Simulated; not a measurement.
# NbAs2: element swaps in one structure, part 3 of 3

The structure type of NbAs2 is kept and its elements are changed: As → Sb. Wanted are volume, gap and formation energy of each.

DFT r2SCAN, scalar-relativistic, plane waves, PAW. The steps go on from the part before.

## (5) The relaxation (NbSb2)

The input, input.yaml:

```yaml
crystal:
  lattice:
    - [5.1397982488, -1.8385177487, -0.0046156709]
    - [5.1397982488, 1.8385177487, -0.0046156709]
    - [-4.2107678296, 0.0, 7.2726482626]
  atoms:
    - { symbol: Nb, position: [0.1521504343, 0.1521504343, 0.1912906083] }
    - { symbol: Nb, position: [0.8478495657, 0.8478495657, 0.8087093917] }
    - { symbol: Sb, position: [0.4046082012, 0.4046082012, 0.1087942213] }
    - { symbol: Sb, position: [0.5953917988, 0.5953917988, 0.8912057787] }
    - { symbol: Sb, position: [0.8513972426, 0.8513972426, 0.4649122825] }
    - { symbol: Sb, position: [0.1486027574, 0.1486027574, 0.5350877175] }
basis:
  ecutwfc: 500
kpoints:
  mp_grid: { grid: [10, 10, 6] }
hamiltonian:
  xc: r2scan
scf:
  occupations: { method: gaussian, width: 0.1 }
output:
  forces: true
  stress: true
  eigenvalues: true
relax:
  adjacent_minimum: "off"
  f_tol: 0.01
  max_steps: 60
  cell: { stress_tol: 0.1 }
```

Started as:

```sh
> dft run input.yaml --threads 1 --pin off --max-ram 2560MiB --backend cpu --events-out ev --progress --plain --runs-dir out
```

Standard output:

```text
Warning: RAYON_NUM_THREADS=1 ignored (pool sized by the plan → 1); use --threads N
Engine: dft, x86_64-unknown-linux-gnu
Pseudopotentials: kind: paw
Pseudopotential: Nb, paw, valence charge 13, recommended cutoff 500 eV (meta_gga), Nb.paw
Pseudopotential: Sb, paw, valence charge 15, recommended cutoff 500 eV (meta_gga), Sb.paw
Functional definition: r2SCAN
  parameter k0 = 0.174
  parameter k1 = 0.065
  parameter a1 = 4.9479
  exchange = r2scan_x(k0 = k0, k1 = k1, a1 = a1)
  correlation = r2scan_c
Crystal: 6 atoms, lattice volume = 137.376 Å³
Basis set: ecut = 500 eV, 3501 PW (Γ), exchange–correlation on 160×160×256 points (64 copies of the dense FFT grid, shifted against one another)
Bands: 52, of which v1, the nominal top of the filled ones, is band 43 counted from 1 (42 counted from 0)
Symmetry: 4 space group operations
Space group: C2/m (ITA 12), of the structure as read, at distance tolerance 5.2e-5 Å
k-points: 172 of 600
Non-local potential: Nb, projectors of the file, l = 0: 3, l = 1: 2, l = 2: 2, l = 3: 1
Non-local potential: Sb, projectors of the file, l = 0: 2, l = 1: 2, l = 2: 2, l = 3: 2
PAW form: soft (Blöchl's): semilocal exchange-correlation on the pseudo side does not see the compensation charge
PAW frozen core: Nb, regenerated for the run's functional (the file was generated under x = pbe(κ = 0.804, μ = 0.2195149727645171), c = pbe(β = 0.06672455060314922))
PAW frozen core: Sb, regenerated for the run's functional (the file was generated under x = pbe(κ = 0.804, μ = 0.2195149727645171), c = pbe(β = 0.06672455060314922))
PAW one-centre angular grid: Nb, 590 points (default); XC on 160 Gauss nodes
PAW one-centre angular grid: Sb, 590 points (default); XC on 160 Gauss nodes
Initial density: superposition of atomic densities (neutral atoms: chi_scale 0, normalization atom), corrected by the library's trained network
Initial wavefunctions: pseudopotential atomic-orbital guess
Functional: x = r2scan, c = r2scan; τ floored in thin density (d = 2e-4 eV/Å³)
SCF iter   1: F=—  HF=-35125.622303 eV  |F-HF|=—  |Δ(HF+E_count)|=         —  Δρ=1.03e-2  dr2=2.37e-1  dr2_τ=3.22e-2  ethr=1.77e-3  ⟨swp⟩=7.3  Hψ=34551  notcnv=0
preconditioner: auto → Kerker (q_TF=auto, 2.523 Å⁻¹)  [metal: Δε(μ)=0.027 eV  Ē_g=7.179 eV  σ=0.100 eV  W_gap=0.15  n_scr=38 (ndim 8)  ℏωp=17.4 eV  f_vac=0.000  D(μ)=0.83/eV (n_scr^D=2)]
SCF iter   2: F=—  HF=-35125.665573 eV  |F-HF|=—  |Δ(HF+E_count)|=   4.33e-2  Δρ=4.60e-3  dr2=1.84e-2  dr2_τ=5.84e-3  ethr=2.76e-4  ⟨swp⟩=2.0  Hψ=13301  notcnv=0  defer=440
SCF iter   3: F=—  HF=-35125.673195 eV  |F-HF|=—  |Δ(HF+E_count)|=   7.62e-3  Δρ=2.10e-3  dr2=3.58e-3  dr2_τ=1.31e-4  ethr=2.14e-5  ⟨swp⟩=2.0  Hψ=10492  notcnv=0  defer=440
SCF iter   4: F=—  HF=-35125.675527 eV  |F-HF|=—  |Δ(HF+E_count)|=   2.33e-3  Δρ=3.14e-4  dr2=1.71e-4  dr2_τ=3.05e-6  ethr=4.17e-6  ⟨swp⟩=2.0  Hψ=15561  notcnv=0  defer=440
SCF iter   5: F=—  HF=-35125.675605 eV  |F-HF|=—  |Δ(HF+E_count)|=   7.78e-5  Δρ=9.18e-5  dr2=1.89e-5  dr2_τ=3.89e-7  ethr=1.99e-7  ⟨swp⟩=2.0  Hψ=11088  notcnv=0  defer=440
SCF iter   6: F=—  HF=-35125.675547 eV  |F-HF|=—  |Δ(HF+E_count)|=   5.83e-5  Δρ=3.51e-5  dr2=2.24e-6  dr2_τ=3.87e-8  ethr=2.20e-8  ⟨swp⟩=2.0  Hψ=11088  notcnv=0  defer=440
SCF iter   7: F=—  HF=-35125.675548 eV  |F-HF|=—  |Δ(HF+E_count)|=   1.31e-6  Δρ=9.08e-6  dr2=2.02e-7  dr2_τ=4.55e-9  ethr=2.61e-9  ⟨swp⟩=2.0  Hψ=11090  notcnv=0  defer=440
SCF iter   8: F=-35125.675548 eV  HF=-35125.675548 eV  |F-HF|=5.25e-9  |Δ(HF+E_count)|=   8.94e-8  Δρ=2.48e-6  dr2=2.01e-8  dr2_τ=3.21e-10  ethr=1.16e-10  ⟨swp⟩=10.6  Hψ=34634  notcnv=0
SCF 1 converged in 8 iterations: F = -35125.675548 eV  dr2 = 2.01e-8
relax step   1: F+E_penalty+E_count = -35125.67554798 eV  Δ(F+E_penalty+E_count) = +0.000e0 eV  max|allowed force component| = 5.390e-2 eV/Å  Δτ_max = 0.0000 Å  P = +0.112 GPa  Ω = 137.376 Å³  (8 SCF iters, dr2 threshold 1.00e-7 eV, accepted)
Crystal: 6 atoms, lattice volume = 137.480 Å³
Basis set: ecut = 500 eV, 3491 PW (Γ), exchange–correlation on 160×160×256 points (64 copies of the dense FFT grid, shifted against one another)
Initial density: handed on by an earlier stage of this run
Initial wavefunctions: those handed on with the density
iter 1 solved again at ethr=7.58e-6 eV; its pass at ethr=3.10e-3 eV (dr2=6.52e-3 eV) is discarded
SCF iter   1: F=—  HF=-35125.635844 eV  |F-HF|=—  |Δ(HF+E_count)|=         —  Δρ=1.30e-3  dr2=6.54e-3  dr2_τ=6.07e-2  ethr=7.58e-6  ⟨swp⟩=2.0  Hψ=39087  notcnv=0
preconditioner: auto → Kerker (q_TF=auto, 2.523 Å⁻¹)  [metal: Δε(μ)=0.022 eV  Ē_g=7.087 eV  σ=0.100 eV  W_gap=0.12  n_scr=38 (ndim 8)  ℏωp=17.3 eV  f_vac=0.000  D(μ)=0.78/eV (n_scr^D=2)]
SCF iter   2: F=—  HF=-35125.672515 eV  |F-HF|=—  |Δ(HF+E_count)|=   3.67e-2  Δρ=1.04e-3  dr2=3.55e-3  dr2_τ=3.33e-5  ethr=7.58e-6  ⟨swp⟩=2.0  Hψ=16346  notcnv=0
SCF iter   3: F=—  HF=-35125.672269 eV  |F-HF|=—  |Δ(HF+E_count)|=   2.46e-4  Δρ=2.83e-4  dr2=4.04e-4  dr2_τ=3.12e-5  ethr=4.13e-6  ⟨swp⟩=2.0  Hψ=10287  notcnv=0
SCF iter   4: F=—  HF=-35125.672219 eV  |F-HF|=—  |Δ(HF+E_count)|=   4.96e-5  Δρ=2.20e-4  dr2=5.57e-5  dr2_τ=2.22e-6  ethr=4.69e-7  ⟨swp⟩=2.0  Hψ=10528  notcnv=0
SCF iter   5: F=—  HF=-35125.672167 eV  |F-HF|=—  |Δ(HF+E_count)|=   5.29e-5  Δρ=6.71e-5  dr2=8.12e-6  dr2_τ=3.51e-7  ethr=6.48e-8  ⟨swp⟩=2.1  Hψ=11179  notcnv=0
SCF iter   6: F=—  HF=-35125.672168 eV  |F-HF|=—  |Δ(HF+E_count)|=   1.91e-6  Δρ=1.39e-5  dr2=4.11e-7  dr2_τ=2.07e-8  ethr=9.44e-9  ⟨swp⟩=3.0  Hψ=16156  notcnv=0
SCF iter   7: F=-35125.672168 eV  HF=-35125.672169 eV  |F-HF|=4.40e-8  |Δ(HF+E_count)|=   1.01e-7  Δρ=5.08e-6  dr2=8.79e-8  dr2_τ=8.77e-9  ethr=2.11e-10  ⟨swp⟩=6.2  Hψ=32553  notcnv=0
SCF 2 converged in 7 iterations: F = -35125.672168 eV  dr2 = 8.79e-8
relax step   2: F+E_penalty+E_count = -35125.67216847 eV  Δ(F+E_penalty+E_count) = +3.380e-3 eV  max|allowed force component| = 1.673e-1 eV/Å  Δτ_max = 0.0174 Å  P = -0.163 GPa  Ω = 137.480 Å³  energy of the carried Pulay correction = -2.190e-5 eV  (7 SCF iters, dr2 threshold 1.82e-7 eV, rejected (line search))
Crystal: 6 atoms, lattice volume = 137.466 Å³
iter 1 solved again at ethr=4.64e-6 eV; its pass at ethr=3.10e-3 eV (dr2=3.99e-3 eV) is discarded
SCF iter   1: F=—  HF=-35125.655646 eV  |F-HF|=—  |Δ(HF+E_count)|=         —  Δρ=9.93e-4  dr2=3.99e-3  dr2_τ=3.40e-2  ethr=4.64e-6  ⟨swp⟩=2.0  Hψ=39069  notcnv=0
preconditioner: auto → Kerker (q_TF=auto, 2.523 Å⁻¹)  [metal: Δε(μ)=0.005 eV  Ē_g=7.098 eV  σ=0.100 eV  W_gap=0.03  n_scr=38 (ndim 8)  ℏωp=17.3 eV  f_vac=0.000  D(μ)=0.79/eV (n_scr^D=2)]
SCF iter   2: F=—  HF=-35125.676234 eV  |F-HF|=—  |Δ(HF+E_count)|=   2.06e-2  Δρ=7.69e-4  dr2=1.95e-3  dr2_τ=2.00e-5  ethr=4.64e-6  ⟨swp⟩=2.0  Hψ=16346  notcnv=0
SCF iter   3: F=—  HF=-35125.676098 eV  |F-HF|=—  |Δ(HF+E_count)|=   1.36e-4  Δρ=2.05e-4  dr2=2.22e-4  dr2_τ=1.75e-5  ethr=2.27e-6  ⟨swp⟩=2.0  Hψ=10355  notcnv=0
SCF iter   4: F=—  HF=-35125.676070 eV  |F-HF|=—  |Δ(HF+E_count)|=   2.80e-5  Δρ=1.59e-4  dr2=2.97e-5  dr2_τ=1.02e-6  ethr=2.58e-7  ⟨swp⟩=2.0  Hψ=10461  notcnv=0
SCF iter   5: F=—  HF=-35125.676078 eV  |F-HF|=—  |Δ(HF+E_count)|=   7.72e-6  Δρ=5.08e-5  dr2=7.02e-6  dr2_τ=4.59e-7  ethr=3.45e-8  ⟨swp⟩=2.3  Hψ=12151  notcnv=0
SCF iter   6: F=—  HF=-35125.676014 eV  |F-HF|=—  |Δ(HF+E_count)|=   6.39e-5  Δρ=1.87e-5  dr2=6.08e-7  dr2_τ=7.99e-8  ethr=8.16e-9  ⟨swp⟩=2.0  Hψ=10800  notcnv=0
SCF iter   7: F=—  HF=-35125.676014 eV  |F-HF|=—  |Δ(HF+E_count)|=   1.23e-7  Δρ=4.87e-6  dr2=6.72e-8  dr2_τ=1.92e-9  ethr=7.08e-10  ⟨swp⟩=3.0  Hψ=16439  notcnv=0
SCF iter   8: F=—  HF=-35125.676014 eV  |F-HF|=—  |Δ(HF+E_count)|=   7.26e-9  Δρ=1.54e-6  dr2=4.74e-9  dr2_τ=2.86e-10  ethr=7.82e-11  ⟨swp⟩=3.0  Hψ=15272  notcnv=0
SCF iter   9: F=—  HF=-35125.676014 eV  |F-HF|=—  |Δ(HF+E_count)|=  5.24e-10  Δρ=6.15e-7  dr2=6.91e-10  dr2_τ=2.37e-11  ethr=5.51e-12  ⟨swp⟩=2.0  Hψ=12823  notcnv=0
SCF iter  10: F=-35125.676014 eV  HF=-35125.676014 eV  |F-HF|=1.46e-11  |Δ(HF+E_count)|=  2.98e-10  Δρ=1.50e-7  dr2=4.88e-11  dr2_τ=8.00e-13  ethr=1.00e-12  ⟨swp⟩=4.9  Hψ=27826  notcnv=0
SCF 3 converged in 10 iterations: F = -35125.676014 eV  dr2 = 4.88e-11
relax step   3: F+E_penalty+E_count = -35125.67601412 eV  Δ(F+E_penalty+E_count) = -4.661e-4 eV  max|allowed force component| = 2.192e-3 eV/Å  Δτ_max = 0.0044 Å  P = -0.006 GPa  Ω = 137.466 Å³  energy of the carried Pulay correction = -1.900e-5 eV  (10 SCF iters, accepted)
Initial wavefunctions: pseudopotential atomic-orbital guess (no wavefunctions were taken with the density)
iter 1 solved again at ethr=6.08e-8 eV; its pass at ethr=3.10e-3 eV (dr2=5.23e-5 eV) is discarded
SCF iter   1: F=—  HF=-35125.676099 eV  |F-HF|=—  |Δ(HF+E_count)|=         —  Δρ=2.02e-6  dr2=6.39e-10  dr2_τ=4.50e-9  ethr=6.08e-8  ⟨swp⟩=4.0  Hψ=60991  notcnv=0
eigensolver tolerance schedule: the retry pair's looser diagonalisation over-reported the residual by 81764.40 of it (diagonalisation noise at an unbounded share of the residual, at the tolerance the schedule requests for it); recorded, not acted on — ethr = c·dr2/N_el stays at c = 1.0e-1
preconditioner: auto → Kerker (q_TF=auto, 2.523 Å⁻¹)  [metal: Δε(μ)=0.018 eV  Ē_g=7.097 eV  σ=0.100 eV  W_gap=0.10  n_scr=38 (ndim 8)  ℏωp=17.3 eV  f_vac=0.000  D(μ)=0.79/eV (n_scr^D=2)]
SCF iter   2: F=—  HF=-35125.676034 eV  |F-HF|=—  |Δ(HF+E_count)|=   6.45e-5  Δρ=1.03e-6  dr2=1.57e-10  dr2_τ=2.55e-10  ethr=1.00e-12  ⟨swp⟩=5.6  Hψ=50131  notcnv=0
SCF iter   3: F=-35125.676034 eV  HF=-35125.676034 eV  |F-HF|=3.35e-10  |Δ(HF+E_count)|=   5.70e-9  Δρ=2.86e-7  dr2=2.31e-11  dr2_τ=2.28e-11  ethr=1.00e-12  ⟨swp⟩=4.0  Hψ=27011  notcnv=0
SCF 4 converged in 3 iterations: F = -35125.676034 eV  dr2 = 2.31e-11
relax step   4: F+E_penalty+E_count = -35125.67603423 eV  Δ(F+E_penalty+E_count) = -2.010e-5 eV  max|allowed force component| = 2.188e-3 eV/Å  Δτ_max = 0.0000 Å  P = -0.006 GPa  Ω = 137.466 Å³  stress off target by 1.10e-2 GPa  SCF on the basis re-selected at this cell (its energy is not comparable with the rows above)  (3 SCF iters)
basis re-selected at this cell: Δ(F+E_penalty+E_count) = -2.010e-5 eV, ΔP = +0.000 GPa vs the last step (what re-selecting the basis moved, of the pressure what is left beyond the Pulay correction that the steps carried, after the strain that the cell walked since its last selection, with what the two solves' SCF thresholds leave and, on support functions, any second-order correction that the steps lacked; it is no measure of the basis error at this ecutwfc). This SCF's stress stands 1.10e-2 GPa from its target on what of the cell is left free (relax.cell.stress_tol is 1.00e-1 GPa) and its largest allowed force component is 2.19e-3 eV/Å (relax.f_tol is 1.00e-2 eV/Å): within both
SCF converged after 3 iterations
Free energy (F): -35125.676034 eV
Harris-Foulkes:  -35125.676034 eV  (|F-HF|=3.35e-10)
Internal energy: -35125.672092 eV  (E = F + TS)
E sigma→0 (E₀):  -35125.674063 eV
Entropy (-TS):   -0.003942 eV (-0.657 meV/atom)
Fermi energy:    13.786001 eV
--- Per-component energies (eV) ---
  E_band       = -750.818022
  E_kinetic    = 1614.685235
  E_local      = -7239.558771  (includes V_loc(G=0)·N_el)
  E_nonlocal   = 1696.967994
  E_hartree    = 3130.013160
  E_xc         = -849.722014
  E_vxc        = -884.952087  (∫ρ·V_xc dr)
  E_paw        = -24594.822038  (= ΣΔE_a)
  E_vpaw       = -2254.732330  (= ΣTr[D̂ρ^β])
  E_aug_tail   = 0.000006  (compensation charges beyond the density's cutoff)
  E_vtau       = 56.745582  (kinetic-family band-sum trace: ∫τ·v_τ [+ j·A + Jᵃ·Aᵃ] dr)
  E_ewald      = -8884.874951
  E_core_change = 1.639286  (= ΣΔE_core)
  E_smearing   = -0.003942  (= −TS)
  E_closure    = -0.000000  (closes the sum)
  Σ components = -35125.676034   (vs F -35125.676034, Δ=0.00e0)
--- Forces (eV/Å), atoms counted from 1 ---
  atom   1  Nb     0.00189172     0.00000000     0.00196452
  atom   2  Nb    -0.00189172    -0.00000000    -0.00196452
  atom   3  Sb    -0.00108596     0.00000000    -0.00005080
  atom   4  Sb     0.00108596    -0.00000000     0.00005080
  atom   5  Sb    -0.00218812     0.00000000    -0.00080047
  atom   6  Sb     0.00218812    -0.00000000     0.00080047
  max |Σ_I F_I| component: 1.08e-19 eV/Å
--- Stress (GPa, compression-positive) ---
       -0.005508      -0.000000       0.004330
       -0.000000      -0.005439      -0.000000
        0.004330      -0.000000      -0.007546
  P = ⅓ Tr σ = -0.0062 GPa (-0.062 kbar)
--- Band table (eV; the first three rows and the last of 172) ---
  k-point 0: bands = ["-43.1204", "-43.1020", "-18.5744", "-18.5297", "-18.5013", "-18.4921", "-18.4745", "-18.3645", "-16.0836", "-16.0144", "-15.9726", "-15.9546", "-15.9185", "-15.8842", "-15.8791", "-15.8690", "-15.8658", "-15.8183", "-15.7206", "-15.7128", "-15.7021", "-15.6902", "-15.6758", "-15.6676", "-15.6656", "-15.6633", "-15.6561", "-15.6151", "0.8962", "2.8674", "4.6809", "6.1712", "8.1124", "8.9987", "9.5169", "11.1090", "12.0207", "12.0558", "12.1030", "12.2785", "12.8081", "12.8436", "13.3712", "14.3167", "15.2205", "16.0897", "16.1835", "16.7897", "16.9259", "16.9340", "17.9354", "18.1561"]
  k-point 1: bands = ["-43.1204", "-43.1020", "-18.5753", "-18.5286", "-18.5008", "-18.4930", "-18.4751", "-18.3637", "-16.0835", "-16.0145", "-15.9727", "-15.9545", "-15.9184", "-15.8842", "-15.8791", "-15.8686", "-15.8657", "-15.8182", "-15.7210", "-15.7130", "-15.7021", "-15.6903", "-15.6758", "-15.6677", "-15.6659", "-15.6633", "-15.6561", "-15.6150", "0.9682", "2.6568", "4.8115", "6.1926", "8.2029", "9.0746", "9.4853", "11.2158", "11.7413", "11.8793", "12.2496", "12.2740", "12.8396", "12.8527", "13.2368", "14.3939", "15.3035", "15.7337", "16.1052", "16.7379", "16.9359", "17.0322", "18.0665", "18.3000"]
  k-point 2: bands = ["-43.1204", "-43.1021", "-18.5771", "-18.5263", "-18.4997", "-18.4948", "-18.4762", "-18.3621", "-16.0834", "-16.0145", "-15.9729", "-15.9542", "-15.9183", "-15.8842", "-15.8791", "-15.8678", "-15.8655", "-15.8180", "-15.7219", "-15.7133", "-15.7021", "-15.6905", "-15.6758", "-15.6678", "-15.6664", "-15.6632", "-15.6559", "-15.6150", "1.1614", "2.2436", "5.0044", "6.2321", "8.4740", "9.1522", "9.5248", "11.0181", "11.5353", "11.8134", "12.1714", "12.2398", "12.8807", "12.9785", "13.1320", "14.2621", "15.4252", "15.5068", "15.9422", "16.6077", "16.9149", "17.0607", "18.1691", "18.1717"]
  k-point 171: bands = ["-43.1203", "-43.1020", "-18.5755", "-18.5302", "-18.4985", "-18.4980", "-18.4732", "-18.3652", "-16.1173", "-16.0810", "-15.9663", "-15.9120", "-15.8911", "-15.8881", "-15.8660", "-15.8639", "-15.8349", "-15.8336", "-15.7340", "-15.7208", "-15.6972", "-15.6810", "-15.6741", "-15.6737", "-15.6737", "-15.6602", "-15.6363", "-15.6250", "2.2756", "2.5915", "3.9987", "4.0374", "8.1884", "8.4602", "11.5502", "11.9245", "12.0811", "12.1771", "12.4197", "12.7736", "13.2455", "13.2702", "13.7687", "14.1097", "14.9255", "15.4468", "15.5516", "16.5017", "16.8037", "16.8319", "17.7904", "18.1063"]
--- Relaxed structure (3 steps of the walk, 2 accepted, 1 SCFs on fresh bases) ---
  F+E_penalty+E_count = -35125.67603423 eV   max|allowed force component| = 2.188e-3 eV/Å   (the final SCF, on the basis selected at the relaxed cell)
  cell:  # Å, volume = 137.4660 Å³
    - [5.141850003396994, -1.838871253414159, -0.0017899167772107813]
    - [5.141850003396994, 1.838871253414159, -0.0017899167772107813]
    - [-4.208452033537527, 1.1130107614120714e-19, 7.27080042420533]
  atoms:
    - { symbol: Nb, position: [0.15182773310765113, 0.15182773310765113, 0.19069998255410175] }
    - { symbol: Nb, position: [0.8481722668923488, 0.8481722668923488, 0.8093000174458982] }
    - { symbol: Sb, position: [0.4045447446299557, 0.4045447446299557, 0.10925538845082555] }
    - { symbol: Sb, position: [0.5954552553700442, 0.5954552553700442, 0.8907446115491741] }
    - { symbol: Sb, position: [0.8511122773922677, 0.8511122773922677, 0.46441485008712036] }
    - { symbol: Sb, position: [0.14888772260773203, 0.14888772260773203, 0.5355851499128794] }
```

It took 6.1 min on 1 thread of Oxide Virtual Turin-like (Zen 5), shared host; peak memory 1.6 GiB.

The steps of the relaxation:

| step | E - E(step 1) (eV/cell) | largest force component (eV/Å) | pressure (GPa) | volume (Å³) |
| --- | --- | --- | --- | --- |
| 1 | 0.0000 | 0.0539 | 0.11 | 137.38 |
| 2 | 0.0034 | 0.1673 | -0.16 | 137.48 |
| 3 | -0.0005 | 0.0022 | -0.01 | 137.47 |
| 4 | -0.0005 | 0.0022 | -0.01 | 137.47 |

Step 1 is the start. Step 4 repeats the geometry before it on a plane-wave basis chosen anew for that cell, so its energy need not be comparable with the rows above. Step 2 was tried and not accepted.

Lengths and angles in the start's conventional setting:

|  | before | after | change |
| --- | --- | --- | --- |
| a (Å) | 10.280 | 10.284 | 0.0 % |
| b (Å) | 3.677 | 3.678 | 0.0 % |
| c (Å) | 8.404 | 8.401 | 0.0 % |
| β (°) | 120.12 | 120.08 | 0.0 % |
| volume (Å³/atom) | 22.90 | 22.91 | +0.1 % |
| shortest distance (Å) | 2.806 | 2.811 | +0.2 % |
| space group (0.01 Å) | C2/m | C2/m | same |

Forces and stress were held to the start's 4 operations: a distortion of lower symmetry was not tested.

## (6) Side by side

Lengths are those of the vectors of the cell that was run:

| swap | formula | volume (Å³/atom) | a (Å) | b (Å) | c (Å) | gap (eV) | space group | ΔH_f (eV/atom) |
| --- | --- | --- | --- | --- | --- | --- | --- | --- |
| none | NbAs2 | 18.22 | 4.989 | 4.989 | 7.841 | metal | C2/m (12) | -0.606 |
| As → P, Nb → Ta | TaP2 | 15.94 | 4.726 | 4.726 | 7.520 | metal | C2/m (12) | -0.755 |
| As → Sb | NbSb2 | 22.91 | 5.461 | 5.461 | 8.401 | metal | C2/m (12) | -0.319 |

Lengths are those of the computed cell. Formation energies count from the elements' standard states in the same functional (gases as molecules), at zero temperature and without zero-point motion. Rows of earlier swaps come from the sessions before.

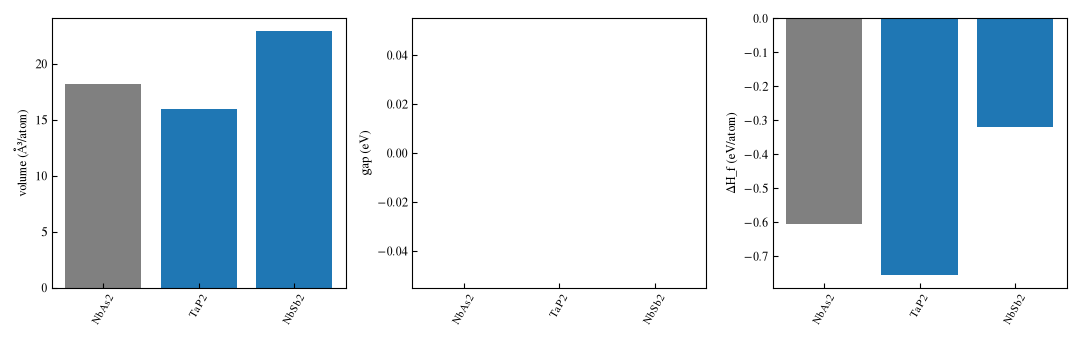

Volume, gap and formation energy of each crystal; the start is grey.

## (7) Results

This closing draws on all 3 parts.

| quantity | value |
| --- | --- |
| As → Sb (NbSb2) | 22.91 Å³/atom, gap none (metal), ΔH_f -0.32 eV/atom |

In words: The volume per atom runs from -12.5 % (TaP2) to +25.8 % (NbSb2) against the relaxed parent. All of them are metals at this level. TaP2 has the lowest formation energy in this structure (-0.75 eV/atom). A negative value alone does not show stability: other structures and competing compounds were not computed. The runs treat Sb without spin-orbit coupling.
